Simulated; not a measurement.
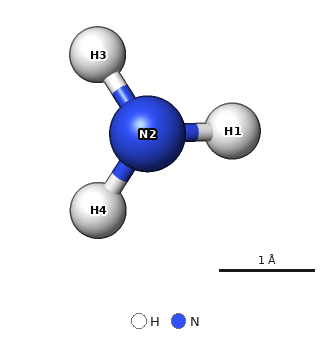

The input geometry (ball-and-stick view, seen at a tilt; atoms are numbered from 1 in the order of the input). Bond lengths as drawn: H–N 1.01 to 1.02 Å.

## Geometry relaxation, with input and output: NH3

- system: NH3
- method: RKS PBE0-D4/def2-TZVP

Figures and captions count atoms from 1; the log counts them from 0 in places.

What the program printed:
```
Functional definition: PBE0
  name "PBE0"
  cite "Adamo & Barone, J. Chem. Phys. 110, 6158 (1999) doi:10.1063/1.478522"
  cite "Perdew, Burke & Ernzerhof, Phys. Rev. Lett. 77, 3865 (1996) doi:10.1103/PhysRevLett.77.3865"
  parent pbe
  parameter a = 0.25
  parameter kappa = 0.804
  parameter beta = 0.06672455060314922
  exchange = (1 - a)*pbe_x(kappa = kappa, mu = beta*pi^2/3) + a*exact_x
  correlation = pbe_c(beta = beta)
287 factors; their error is unknown
mean field evaluation 1: about -1532.4375 eV, gradient 5.4e1 eV
mean field evaluation 2: about -1527.9823 eV, gradient 6.8e1 eV
mean field evaluation 4: about -1537.7965 eV, gradient 1.3e-1 eV
mean field evaluation 8: about -1537.7949 eV, gradient 2.2e-1 eV
mean field -1537.79493436 eV, -56.5129214829 hartree, gradient 6.8e-5 eV, S^2 0.000000; 0 other end points of the search recorded, 0 dependent functions left out
the calculation of the forces begins
reference -1537.79495078 eV, -56.5129220862 hartree; 5, 5 occupied and 44, 44 virtual orbitals, 287 factors
relax step   1: F+E_penalty+E_count = -1537.80402854 eV  Δ(F+E_penalty+E_count) = +0.000e0 eV  max|allowed force component| = 2.094e-1 eV/Å  Δτ_max = 0.0000 Å  (21 SCF iters, accepted)
these checks for a lower state are left out or cut short: starts, cluster_reference, orbital_swaps, neighbouring_geometries, increment
287 factors; their error is unknown
mean field evaluation 16: about -1537.7998 eV, gradient 8.5e-4 eV
mean field -1537.79819484 eV, -56.5130413034 hartree, gradient 8.7e-6 eV, S^2 0.000000; 0 other end points of the search recorded, 0 dependent functions left out
the calculation of the forces begins
reference -1537.79821119 eV, -56.5130419043 hartree; 5, 5 occupied and 44, 44 virtual orbitals, 287 factors
relax step   2: F+E_penalty+E_count = -1537.80728863 eV  Δ(F+E_penalty+E_count) = -3.260e-3 eV  max|allowed force component| = 1.196e-1 eV/Å  Δτ_max = 0.0086 Å  (25 SCF iters, accepted)
these checks for a lower state are left out or cut short: starts, cluster_reference, orbital_swaps, neighbouring_geometries, increment
287 factors; their error is unknown
mean field -1537.79862388 eV, -56.5130570702 hartree, gradient 8.7e-6 eV, S^2 0.000000; 0 other end points of the search recorded, 0 dependent functions left out
the calculation of the forces begins
reference -1537.79864014 eV, -56.5130576677 hartree; 5, 5 occupied and 44, 44 virtual orbitals, 287 factors
relax step   3: F+E_penalty+E_count = -1537.80776231 eV  Δ(F+E_penalty+E_count) = -4.737e-4 eV  max|allowed force component| = 1.424e-1 eV/Å  Δτ_max = 0.0151 Å  (25 SCF iters, accepted)
these checks for a lower state are left out or cut short: starts, cluster_reference, orbital_swaps, neighbouring_geometries, increment
287 factors; their error is unknown
mean field evaluation 32: about -1537.7993 eV, gradient 4.9e-5 eV
mean field -1537.79931130 eV, -56.5130823325 hartree, gradient 8.6e-6 eV, S^2 0.000000; 0 other end points of the search recorded, 0 dependent functions left out
the calculation of the forces begins
reference -1537.79932758 eV, -56.5130829308 hartree; 5, 5 occupied and 44, 44 virtual orbitals, 287 factors
relax step   4: F+E_penalty+E_count = -1537.80842703 eV  Δ(F+E_penalty+E_count) = -6.647e-4 eV  max|allowed force component| = 1.772e-3 eV/Å  Δτ_max = 0.0042 Å  (26 SCF iters, accepted)
```

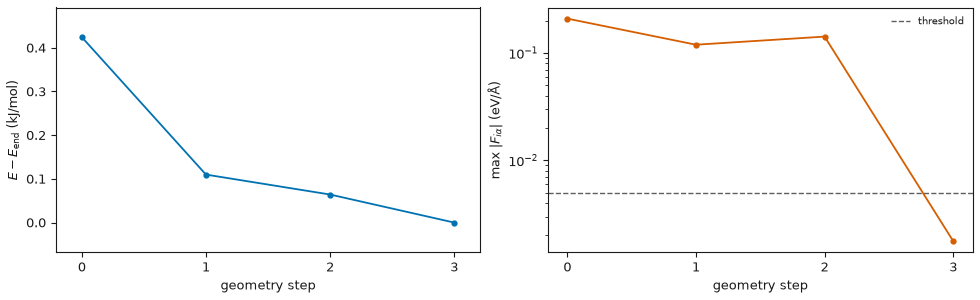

Progress of the relaxation, step by step (the first geometry is step 0 here and step 1 in the log).

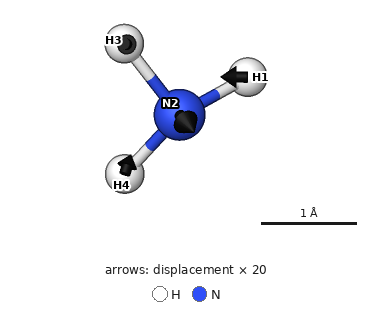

The starting structure with the displacements as black arrows, magnified 20 times (ball-and-stick view, seen at a tilt). The two geometries are laid on each other by the best rigid fit. Over 3 geometry steps the energy falls by 0.42 kJ/mol. Largest force component: 0.21 eV/Å at the start, 0.0018 eV/Å at the end. N2 moves most after the best rigid fit: 0.019 Å. Largest moves by element: N 0.019 Å, H 0.015 Å. (Atoms are counted from 1 in the order of the input.)

```
287 factors; their error is unknown
mean field -1537.79931130 eV, -56.5130823325 hartree, gradient 8.6e-6 eV, S^2 0.000000; 1 other end points of the search recorded, 0 dependent functions left out
the calculation of the forces begins
reference -1537.79932758 eV, -56.5130829308 hartree; 5, 5 occupied and 44, 44 virtual orbitals, 287 factors
Total energy: -1537.80844331 eV, -56.5134179277 hartree
Atom 0 at     0.884647     0.332360     0.405357 Å, force     0.001314     0.000887    -0.000062 eV/Å
Atom 1 at     1.464109     0.990562    -0.100929 Å, force     0.000665     0.000523    -0.000232 eV/Å
Atom 2 at     1.584208     1.800507     0.494822 Å, force    -0.000306    -0.001772    -0.000453 eV/Å
Atom 3 at     2.375627     0.562847    -0.208399 Å, force    -0.001673     0.000362     0.000747 eV/Å
Dipole moment:     0.141438    -0.086340     0.311133 e Å
```

Trajectory as extended XYZ (Å, eV, eV/Å), 4 frames, from step=1 to step=4:
```
4
Properties=species:S:1:pos:R:3:forces:R:3 step=1 energy=-1537.80403
H     0.8718    0.3259    0.4022    0.2094   0.1552  -0.0368
N     1.4717    0.9859   -0.0842   -0.1429  -0.0403  -0.0907
H     1.5835    1.8113    0.4910    0.0018  -0.1124   0.0326
H     2.3816    0.5632   -0.2182   -0.0682  -0.0024   0.0948
4
Properties=species:S:1:pos:R:3:forces:R:3 step=2 energy=-1537.80729
H     0.8793    0.3302    0.4030    0.0445   0.0116   0.0301
N     1.4683    0.9878   -0.0913   -0.0711   0.0223  -0.1196
H     1.5833    1.8053    0.4925    0.0113  -0.0139   0.0466
H     2.3777    0.5630   -0.2134    0.0153  -0.0199   0.0430
4
Properties=species:S:1:pos:R:3:forces:R:3 step=3 energy=-1537.80776
H     0.8842    0.3312    0.4069    0.0745   0.0889  -0.0728
N     1.4625    0.9917   -0.1046    0.0540  -0.0462   0.1424
H     1.5848    1.8013    0.4964   -0.0171  -0.0951  -0.0767
H     2.3772    0.5621   -0.2077   -0.1113   0.0523   0.0071
4
Properties=species:S:1:pos:R:3:forces:R:3 step=4 energy=-1537.80843
H     0.8846    0.3324    0.4054    0.0013   0.0009  -0.0001
N     1.4641    0.9906   -0.1009    0.0007   0.0005  -0.0002
H     1.5842    1.8005    0.4948   -0.0003  -0.0018  -0.0005
H     2.3756    0.5628   -0.2084   -0.0017   0.0004   0.0007
```

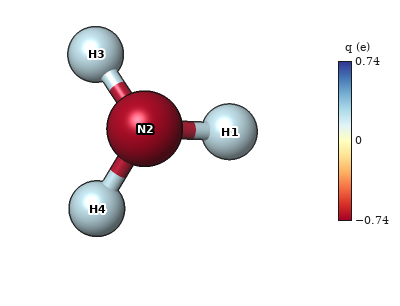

Mulliken charges, as the colour of each atom (ball-and-stick view, seen at a tilt; atoms are numbered from 1 in the order of the input; Mulliken charges depend strongly on the basis). By element: H +0.23 and N −0.70 e.

The run was set up as follows.

Input:
```yaml
crystal:
  periodic: [false, false, false]
  atoms:
    - {symbol: H, position_ang: [0.871848, 0.325927, 0.402225]}
    - {symbol: N, position_ang: [1.471662, 0.985903, -0.084202]}
    - {symbol: H, position_ang: [1.583504, 1.811283, 0.490985]}
    - {symbol: H, position_ang: [2.381578, 0.563163, -0.218158]}
basis:
  gaussian: {orbitals: def2-TZVP}
hamiltonian: {xc: pbe0, dispersion: d4}
relax: {f_tol: 0.005, max_steps: 200}
```

Launch command:
```bash
dft run in.yaml --threads 4 --pin off --events-out ev --progress --plain --max-ram 9574MiB
```

Summary:

- outcome: converged
- total energy: −1537.8084 eV
- mean-field energy: −1537.7993 eV
- dispersion energy: −0.0091 eV
- SCF solution under orbital rotations: stable
- largest force (length of the vector) at the end: 0.002 eV/Å
- dipole moment: 1.69 D
- hardware: 4 threads of Arm Neoverse V1, 23 GiB of memory available, shared host
- wall time: 0.8 s (CPU time 2.3 s)
- peak memory: 0.53 GiB
